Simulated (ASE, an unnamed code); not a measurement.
# A ladder of settings on SnP3(010) slab with F (97 atoms)

One fixed geometry of SnP3(010) slab with F (97 atoms) is solved on a ladder of settings. A setting counts as converged where the r.m.s. difference of forces stays under 1 % of the r.m.s. force.

Calculated with the unnamed code; Kohn-Sham DFT, PBE+D3(BJ), PAW (set soft_2), plane waves.

## (1) The structure

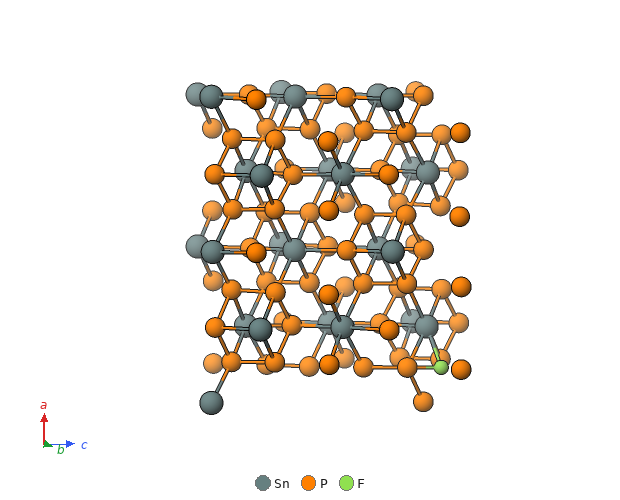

The starting structure, seen from the side, with the c axis across the page (tin teal, phosphorus orange, fluorine green). Bonds to atoms that aren't drawn are left out. Some periodic images of atoms are drawn too.

The cell holds 97 atoms: 24 Sn, 72 P and 1 F. Its edges and angles: a = 14.757 Å, b = 10.512 Å, c = 28.602 Å, α = 90.0°, β = 90.0°, γ = 90.0°. It derives from SnP3 (R-3m, COD entry). R-3m (COD entry) SnP3 (cell 7.378, 7.378, 10.51, 90, 90, 120), (010) slab of 2 repeat layers, 2 x 1 surface cells, 16 Å of vacuum; 1 F on top sites; displaced by a Gaussian of 0.03 Å. Regions: slab, 96 atoms (24 Sn and 72 P); F adsorbates, 1 atom (1 F). Vacuum lies along c.

Before any run, some limits are plain. The electron count is odd and the run has no spin polarisation, so levels at the top are partly filled by construction. The Brillouin zone is sampled at Γ only, in a cell whose shortest periodic width is 11 Å.

## (2) Plane-wave single point

The first run fixes the reference, at a cutoff of 420 eV.

input.yaml

```yaml
crystal:
  lattice:
    - [14.757, 0.0, 0.0]
    - [0.0, 10.5125, 0.0]
    - [0.0, 0.0, 28.60232]
  atoms:
    - { symbol: Sn, position: [0.49989, 0.07668, 0.42829] }
    - { symbol: Sn, position: [0.2447, 0.92565, 0.35372] }
    - { symbol: Sn, position: [0.49412, 0.74334, 0.28131] }
    - { symbol: Sn, position: [0.49492, 0.59203, 0.42719] }
    - { symbol: Sn, position: [0.24323, 0.41004, 0.35306] }
    - { symbol: Sn, position: [0.49865, 0.2571, 0.27822] }
    - { symbol: P, position: [0.13186, 0.71781, 0.38793] }
    - { symbol: P, position: [0.2468, 0.72044, 0.2867] }
    - { symbol: P, position: [0.36056, 0.71964, 0.38881] }
    - { symbol: P, position: [0.11259, 0.28734, 0.39406] }
    - { symbol: P, position: [0.38294, 0.27951, 0.39421] }
    - { symbol: P, position: [0.49777, 0.28807, 0.49805] }
    - { symbol: P, position: [0.38176, 0.38015, 0.46229] }
    - { symbol: P, position: [0.49651, 0.38604, 0.36177] }
    - { symbol: P, position: [0.10839, 0.38112, 0.46185] }
    - { symbol: P, position: [0.3581, 0.94732, 0.46857] }
    - { symbol: P, position: [0.13003, 0.95487, 0.46931] }
    - { symbol: P, position: [0.49652, 0.95104, 0.34577] }
    - { symbol: P, position: [0.38, 0.05376, 0.31401] }
    - { symbol: P, position: [0.24586, 0.05118, 0.43383] }
    - { symbol: P, position: [0.11036, 0.05224, 0.31453] }
    - { symbol: P, position: [0.36695, 0.61688, 0.31916] }
    - { symbol: P, position: [0.13106, 0.61318, 0.31931] }
    - { symbol: P, position: [0.24989, 0.61161, 0.42186] }
    - { symbol: Sn, position: [0.24596, 0.08006, 0.6511] }
    - { symbol: Sn, position: [0.49728, 0.92771, 0.57826] }
    - { symbol: Sn, position: [0.24684, 0.74477, 0.50149] }
    - { symbol: Sn, position: [0.24313, 0.59409, 0.65132] }
    - { symbol: Sn, position: [0.49413, 0.41304, 0.57828] }
    - { symbol: Sn, position: [0.2472, 0.2578, 0.50239] }
    - { symbol: P, position: [0.38656, 0.71355, 0.61221] }
    - { symbol: P, position: [0.49646, 0.71802, 0.51028] }
    - { symbol: P, position: [0.11289, 0.71882, 0.61281] }
    - { symbol: P, position: [0.36094, 0.28538, 0.61861] }
    - { symbol: P, position: [0.13255, 0.27885, 0.62022] }
    - { symbol: P, position: [0.24543, 0.28334, 0.72036] }
    - { symbol: P, position: [0.13043, 0.37905, 0.68474] }
    - { symbol: P, position: [0.24747, 0.38257, 0.58222] }
    - { symbol: P, position: [0.35874, 0.38337, 0.68656] }
    - { symbol: P, position: [0.1118, 0.95251, 0.69321] }
    - { symbol: P, position: [0.38167, 0.94814, 0.69367] }
    - { symbol: P, position: [0.24228, 0.95635, 0.57115] }
    - { symbol: P, position: [0.12553, 0.0537, 0.53683] }
    - { symbol: P, position: [0.49642, 0.04576, 0.65809] }
    - { symbol: P, position: [0.35867, 0.04999, 0.53817] }
    - { symbol: P, position: [0.11185, 0.61661, 0.54311] }
    - { symbol: P, position: [0.38525, 0.61966, 0.54255] }
    - { symbol: P, position: [0.49502, 0.62101, 0.6448] }
    - { symbol: Sn, position: [0.99653, 0.07662, 0.42892] }
    - { symbol: Sn, position: [0.74754, 0.92466, 0.35608] }
    - { symbol: Sn, position: [0.00103, 0.74035, 0.27918] }
    - { symbol: Sn, position: [0.99589, 0.58781, 0.42866] }
    - { symbol: Sn, position: [0.74905, 0.4123, 0.35391] }
    - { symbol: Sn, position: [0.99505, 0.2557, 0.2783] }
    - { symbol: P, position: [0.6321, 0.7191, 0.38745] }
    - { symbol: P, position: [0.74676, 0.71426, 0.28602] }
    - { symbol: P, position: [0.85858, 0.72139, 0.38843] }
    - { symbol: P, position: [0.61132, 0.27692, 0.39315] }
    - { symbol: P, position: [0.88459, 0.28265, 0.39433] }
    - { symbol: P, position: [0.99648, 0.27709, 0.49625] }
    - { symbol: P, position: [0.88363, 0.38491, 0.4631] }
    - { symbol: P, position: [0.99727, 0.38141, 0.35981] }
    - { symbol: P, position: [0.61041, 0.38421, 0.46297] }
    - { symbol: P, position: [0.85898, 0.95057, 0.46734] }
    - { symbol: P, position: [0.63298, 0.94939, 0.4687] }
    - { symbol: P, position: [0.99681, 0.94793, 0.3458] }
    - { symbol: P, position: [0.87833, 0.05439, 0.31266] }
    - { symbol: P, position: [0.74615, 0.05244, 0.43546] }
    - { symbol: P, position: [0.60936, 0.05345, 0.31285] }
    - { symbol: P, position: [0.86044, 0.6117, 0.32038] }
    - { symbol: P, position: [0.62937, 0.6165, 0.32118] }
    - { symbol: P, position: [0.74186, 0.61598, 0.42356] }
    - { symbol: Sn, position: [0.74433, 0.07135, 0.65205] }
    - { symbol: Sn, position: [0.99518, 0.91855, 0.57742] }
    - { symbol: Sn, position: [0.74602, 0.73612, 0.5027] }
    - { symbol: Sn, position: [0.74577, 0.59311, 0.65343] }
    - { symbol: Sn, position: [0.99359, 0.41037, 0.57809] }
    - { symbol: Sn, position: [0.74743, 0.25506, 0.50347] }
    [... 13 atom lines left out ...]
    - { symbol: P, position: [0.99548, 0.05144, 0.65812] }
    - { symbol: P, position: [0.86139, 0.0493, 0.53788] }
    - { symbol: P, position: [0.61082, 0.6195, 0.54459] }
    - { symbol: P, position: [0.88386, 0.61319, 0.54399] }
    - { symbol: P, position: [0.99735, 0.6078, 0.6451] }
    - { symbol: F, position: [0.11275, 0.71904, 0.67026] }
kpoints:
  mp_grid: { grid: [1, 1, 1] }
hamiltonian:
  xc: pbe
  dispersion: d3bj
scf:
  occupations: { method: gaussian, width: 0.05 }
output:
  forces: true
  populations: true
  dos:
    method: { smearing: { sigma: 0.1 } }
    de: 0.1
    projected: { site_lists: { F: [F], P: [P], Sn: [Sn], F_adsorbates: [96] } }
  eigenvalues: true
  write_density: true
  write_potential: true
  volumetric_format: npy
```

Run with:

```
$ dft run input.yaml --threads 8 --pin off --max-ram 15872MiB --backend cpu --events-out ev --progress --plain --runs-dir out
```

Numbers of over 12 decimals in the logs are rounded to 6 here.

The log of the run:

```text
Engine: dft, x86_64-unknown-linux-gnu
Pseudopotentials: kind: paw
Pseudopotential: Sn, paw, valence charge 14, recommended cutoff 420 eV (normal), Sn.paw
Pseudopotential: P, paw, valence charge 5, recommended cutoff 420 eV (normal), P.paw
Pseudopotential: F, paw, valence charge 7, recommended cutoff 420 eV (normal), F.paw
[... 5 lines on functional and potentials left out ...]
Crystal: 97 atoms, lattice volume = 4437.163 Å³
Basis set: ecut = 420 eV, 86785 PW (Γ), exchange–correlation on 200×144×384 points (8 copies of the dense FFT grid, shifted against one another)
Bands: 449, of which v1, the nominal top of the filled ones, is band 352 counted from 1 (351 counted from 0)
Symmetry: 1 space group operations
Space group: P1 (ITA 1), of the structure as read, at distance tolerance 1.6e-4 Å
k-points: 1
[... 7 lines on functional and potentials left out ...]
Initial density: superposition of atomic densities (neutral atoms: chi_scale 0, normalization atom), corrected by the library's trained network
Initial wavefunctions: pseudopotential atomic-orbital guess
Functional: x = pbe(κ = 0.804, μ = 0.219515), c = pbe(β = 0.066725)
SCF iter   1: F=—  HF=-199813.185660 eV  |F-HF|=—  |Δ(HF+E_count)|=         —  Δρ=4.17e-3  dr2=1.05e1  ethr=1.77e-3  ⟨swp⟩=8.0  Hψ=2329  notcnv=0  defer=61
preconditioner: auto → LDOS  [insulator: Δε(μ)=0.107 eV  Ē_g=8.074 eV  σ=0.050 eV  W_gap=0.61  n_scr=612 (ndim 8)  ℏωp=12.0 eV  f_vac=0.491  D(μ)=33.45/eV (n_scr^D=116)  ε∞_Penn≈3.2  β→1.0]
SCF iter   2: F=—  HF=-199812.796912 eV  |F-HF|=—  |Δ(HF+E_count)|=   3.89e-1  Δρ=2.48e-3  dr2=1.05e0  ethr=1.49e-3  ⟨swp⟩=1.0  Hψ=517  notcnv=0  defer=64
SCF iter   3: F=—  HF=-199812.717099 eV  |F-HF|=—  |Δ(HF+E_count)|=   7.98e-2  Δρ=1.28e-3  dr2=4.70e-1  ethr=1.50e-4  ⟨swp⟩=3.0  Hψ=544  notcnv=0  defer=87
SCF iter   4: F=—  HF=-199812.694810 eV  |F-HF|=—  |Δ(HF+E_count)|=   2.23e-2  Δρ=5.66e-4  dr2=1.18e-1  ethr=6.69e-5  ⟨swp⟩=1.0  Hψ=362  notcnv=0  defer=87
SCF iter   5: F=—  HF=-199812.690605 eV  |F-HF|=—  |Δ(HF+E_count)|=   4.21e-3  Δρ=1.36e-4  dr2=4.44e-3  ethr=1.68e-5  ⟨swp⟩=2.0  Hψ=380  notcnv=0  defer=87
SCF iter   6: F=—  HF=-199812.690673 eV  |F-HF|=—  |Δ(HF+E_count)|=   6.79e-5  Δρ=5.56e-5  dr2=4.15e-4  ethr=6.32e-7  ⟨swp⟩=2.0  Hψ=546  notcnv=0  defer=87
SCF iter   7: F=—  HF=-199812.690767 eV  |F-HF|=—  |Δ(HF+E_count)|=   9.48e-5  Δρ=2.61e-5  dr2=1.10e-4  ethr=5.91e-8  ⟨swp⟩=2.0  Hψ=714  notcnv=0  defer=87
SCF iter   8: F=—  HF=-199812.690762 eV  |F-HF|=—  |Δ(HF+E_count)|=   5.17e-6  Δρ=1.19e-5  dr2=2.28e-5  ethr=1.56e-8  ⟨swp⟩=2.0  Hψ=534  notcnv=0  defer=87
SCF iter   9: F=—  HF=-199812.691379 eV  |F-HF|=—  |Δ(HF+E_count)|=   6.17e-4  Δρ=5.20e-6  dr2=3.82e-6  ethr=3.24e-9  ⟨swp⟩=2.0  Hψ=581  notcnv=0  defer=87
SCF iter  10: F=—  HF=-199812.691379 eV  |F-HF|=—  |Δ(HF+E_count)|=   3.56e-7  Δρ=2.24e-6  dr2=5.59e-7  ethr=5.44e-10  ⟨swp⟩=2.0  Hψ=582  notcnv=0  defer=87
SCF iter  11: F=—  HF=-199812.691379 eV  |F-HF|=—  |Δ(HF+E_count)|=   2.61e-7  Δρ=1.12e-6  dr2=1.12e-7  ethr=1.42e-11  ⟨swp⟩=25.0  Hψ=4750  notcnv=0
SCF iter  12: F=-199812.691380 eV  HF=-199812.691379 eV  |F-HF|=1.15e-7  |Δ(HF+E_count)|=   1.76e-7  Δρ=5.19e-7  dr2=2.36e-8  ethr=1.42e-11  ⟨swp⟩=10.0  Hψ=2992  notcnv=0
SCF 1 converged in 12 iterations: F = -199812.691380 eV  dr2 = 2.36e-8
  greatest PAW one-centre occupation: 0.992 electrons in one spin orbital (limit 2), on the Sn atom at site 27 (counted from 0), in its partial waves of l = 2
WARN: The output density's exchange-correlation potential varies sharply where the density is thin. Do not read a vacuum level from v_tot or v_xc, or from such a field of the output density. On a cell that repeats whose density bears no net charge and no dipole along the vacuum's axis use v_es (v_loc + v_h of the components); [...]
SCF converged after 12 iterations
Free energy (F): -199812.691380 eV
Harris-Foulkes:  -199812.691379 eV  (|F-HF|=1.15e-7)
Internal energy: -199812.640362 eV  (E = F + TS)
E sigma→0 (E₀):  -199812.665871 eV
Entropy (-TS):   -0.051018 eV (-0.526 meV/atom)
Fermi energy:    1.278537 eV
--- Per-component energies (eV) ---
  E_band       = -6987.620792
  E_kinetic    = 9687.444788
  E_local      = -444010.829679  (includes V_loc(G=0)·N_el)
  E_nonlocal   = 1741.327299
  E_hartree    = 220729.813358
  E_xc         = -13649.620747
  E_vxc        = -6729.769432  (∫ρ·V_xc dr)
  E_paw        = -140465.758130  (= ΣΔE_a)
  E_vpaw       = -9135.436238  (= ΣTr[D̂ρ^β])
  E_aug_tail   = 0.002287  (compensation charges beyond the density's cutoff)
  E_ewald      = 166185.330127
  E_disp       = -30.349665  (pairwise vdW)
  E_smearing   = -0.051018  (= −TS)
  E_closure    = -0.000000  (closes the sum)
  Σ components = -199812.691380   (vs F -199812.691380, Δ=0.00e0)
--- Forces (eV/Å), atoms counted from 1 ---
  atom   1  Sn    -0.29692141    -0.13680365     0.09790384
  atom   2  Sn     0.07882763     0.16223980    -0.61835955
  atom   3  Sn     0.47537720     0.89897368    -0.45486432
  atom   4  Sn     0.18554293     0.10305098     0.21098918
  atom   5  Sn     0.57643190    -0.12867647    -0.06909734
  atom   6  Sn    -0.06724154    -0.84909914     0.79279203
  atom   7  P     -0.14663512    -0.70445841    -0.07741081
  atom   8  P      0.17593852    -0.21108524     0.20540150
  atom   9  P      0.46117269    -0.42568763    -0.53275634
  atom  10  P     -0.20151625    -0.76814664     0.00905742
  atom  11  P     -0.19343592    -0.05050104     0.04477586
  atom  12  P     -0.20380902    -0.19834582    -0.06059619
  atom  13  P      0.01767438     0.24591473     0.13847743
  atom  14  P      0.10696743    -0.23061670    -0.08735665
[...]
atom  96  P     -1.72258888    -0.72508087    -1.87353742
  atom  97  F      0.80655352     1.73022895     5.34363144
  max |Σ_I F_I| component: 1.54e-5 eV/Å
--- Band table (eV) ---
  k-point 0: bands = ["-25.3239", "-20.6271", "-20.6173", "-20.5739", [... 433 levels ...], "4.8034", "4.8329", "4.8946", "4.9301", "4.9864", "4.9995", "5.0316", "5.0508", "5.0775", "5.1133", "5.1366", "5.1979"]
--- Löwdin populations: 97 sites ---
  site symbol       q [e]
     0     Sn     13.6706
     1     Sn     13.6209
     2     Sn     13.7115
[...]
96      F      7.4091
  spilling = 0.008314 (of n_electrons = 703.000000)
```

Elapsed: 31 s, on 8 threads of Intel Xeon Platinum 8488C (Sapphire Rapids), shared host; peak memory 5.6 GiB.

The program notes that the exchange-correlation potential is rough where the density is thin.

Read from the output:

```yaml
free_energy: -199812.6914 eV
free_energy_per_atom: -2059.9247 eV/atom
scf_cycles: 12
r_m_s_force_component: 0.6172 eV/Å
longest_force: 5.674 eV/Å
fermi_energy: 1.279 eV
levels_partly_filled_by_over_2_per_cent: 3
spilling_of_the_projection: 0.008314
```

The r.m.s. force component of 0.62 eV/Å sets the scale for the differences below.

## (3) Cutoff 300 eV

A lower cutoff means fewer plane waves; the question is what that does to the forces. It goes from 420 to 300 eV.

input.yaml, the sections that differ from step 2:

```yaml
output:
  forces: true
  populations: true
  dos:
    method: { smearing: { sigma: 0.15 } }
    de: 0.1
    projected: { site_lists: { F: [F], P: [P], Sn: [Sn], F_adsorbates: [96] } }
  eigenvalues: true
basis:
  ecutwfc: "300 eV"
# crystal, kpoints, hamiltonian, scf: as in step 2
```

The log of the run:

```text
Warning: basis.ecutwfc = 300 eV is below the records' recommended 420 eV, and the density's cutoff is lower with it unless basis.ecutrho_ratio is high enough to keep the records' density cutoff: compare with a run at a higher cutoff
[...]
Crystal: 97 atoms, lattice volume = 4437.163 Å³
Basis set: ecut = 300 eV, 52321 PW (Γ), exchange–correlation on 180×120×324 points (8 copies of the dense FFT grid, shifted against one another)
Bands: 449, of which v1, the nominal top of the filled ones, is band 352 counted from 1 (351 counted from 0)
Symmetry: 1 space group operations
[...]
k-points: 1
[...]
SCF iter   1: F=—  HF=-199808.692901 eV  |F-HF|=—  |Δ(HF+E_count)|=         —  Δρ=4.45e-3  dr2=1.03e1  ethr=1.77e-3  ⟨swp⟩=8.0  Hψ=2314  notcnv=0  defer=59
[...]
SCF iter  11: F=-199808.225843 eV  HF=-199808.225843 eV  |F-HF|=1.12e-8  |Δ(HF+E_count)|=   5.21e-8  Δρ=8.57e-7  dr2=8.62e-8  ethr=1.42e-11  ⟨swp⟩=18.0  Hψ=2943  notcnv=0
SCF 1 converged in 11 iterations: F = -199808.225843 eV  dr2 = 8.62e-8
[...]
SCF converged after 11 iterations
Free energy (F): -199808.225843 eV
[...]
Internal energy: -199808.175034 eV  (E = F + TS)
E sigma→0 (E₀):  -199808.200438 eV
Entropy (-TS):   -0.050808 eV (-0.524 meV/atom)
Fermi energy:    1.278292 eV
[...]
--- Forces (eV/Å), atoms counted from 1 ---
  atom   1  Sn    -0.30115583    -0.13145969     0.09947499
  atom   2  Sn     0.07968140     0.15874320    -0.62215615
  atom   3  Sn     0.47571182     0.90618988    -0.47044642
  atom   4  Sn     0.18617588     0.09405740     0.21577223
  atom   5  Sn     0.58118639    -0.12874886    -0.07948384
  atom   6  Sn    -0.06878160    -0.84980674     0.78111266
  atom   7  P     -0.14218174    -0.70417931    -0.08108860
  atom   8  P      0.17447182    -0.21677298     0.20141658
  atom   9  P      0.45109348    -0.42771719    -0.53265875
  atom  10  P     -0.21241211    -0.76329661     0.01816498
  atom  11  P     -0.18583782    -0.04586349     0.05086734
  atom  12  P     -0.20154288    -0.19585692    -0.07196975
  atom  13  P      0.02648761     0.24287758     0.13327441
  atom  14  P      0.10617044    -0.23582721    -0.08220075
[...]
atom  96  P     -1.72546081    -0.72467471    -1.86768610
  atom  97  F      0.81474522     1.74091535     5.35074430
  max |Σ_I F_I| component: 3.91e-5 eV/Å
--- Band table (eV) ---
[...]
--- Löwdin populations: 97 sites ---
  site symbol       q [e]
     0     Sn     13.6700
     1     Sn     13.6205
     2     Sn     13.7108
[...]
96      F      7.4235
  spilling = 0.008288 (of n_electrons = 703.000000)
```

The job ended after 16 s (8 threads; peak memory 3.6 GiB).

The program notes that the cutoff lies under the one recommended for these potentials.

Forces differ from the reference by 5.9 meV/Å r.m.s., 0.96 % of their size, within a tolerance of 1 %; the energy by +46 meV/atom. The setting is coarser than the default on purpose.

(Continued in part 2 of 3.)

[Logs are printed without paths, hosts, clocks, repeated set-up lines and the standing remarks that a program may print on its own settings, such as how far it seeks lower states.]

[Hosts, paths, dates, database ids (printed as entryN), source tags and the programs' standing remarks are cut or masked in the printed files.]
